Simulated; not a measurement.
# Valence spectra of InAu₃ from ultraviolet to X-rays

InAu₃ in the orthorhombic space group Pmmn, with a = 4.746 Å, b = 5.864 Å and c = 5.168 Å. Computed with LDA (a plane-wave cutoff of 420 eV and 8 × 6 × 8 k-points); the density of states was taken on 10 × 8 × 10 k-points. Each shell's density of states is weighted with its atomic cross section and its angular factor (linearly polarised light, analyser at 10°) and broadened (Gaussian of 0.2 eV, Lorentzian of 0.1 eV growing by 0.05 eV per eV of depth).

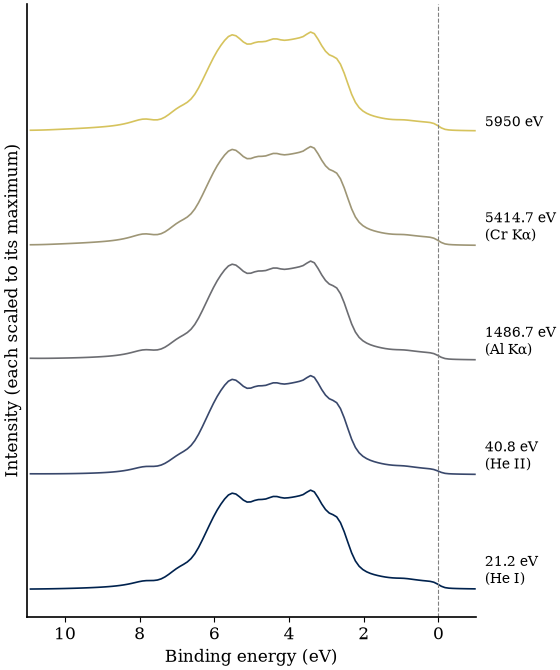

Shares of the plotted intensity:

```
    photon energy  Au 5d (%)
   21.2 eV (He I)         96
  40.8 eV (He II)         99
1486.7 eV (Al Kα)         95
5414.7 eV (Cr Kα)         94
          5950 eV         94
```

The strongest peak in the plot stays near 3.4 eV at every photon energy. Another strong line lies outside the plot: In 4d at 14.7 eV (with 40.8 and 1486.7 eV photons). Measured levels of such inner shells lie deeper. Spin–orbit coupling, left out here, splits the In 4d line.

Measured spectra hold satellites and a background too, and their peaks are shifted by self-energy effects. Spin–orbit coupling is left out; it splits the Au 5d level in two, over 1 eV apart.

The run (SCF, states at listed k-points, bands and DOS, LDA, InAu3, 8 atoms, k-mesh 8×6×8, cutoff 420 eV, dense mesh 10×8×10) took 37 s on 4 threads of Intel Xeon Platinum 8488C (Sapphire Rapids), shared host.
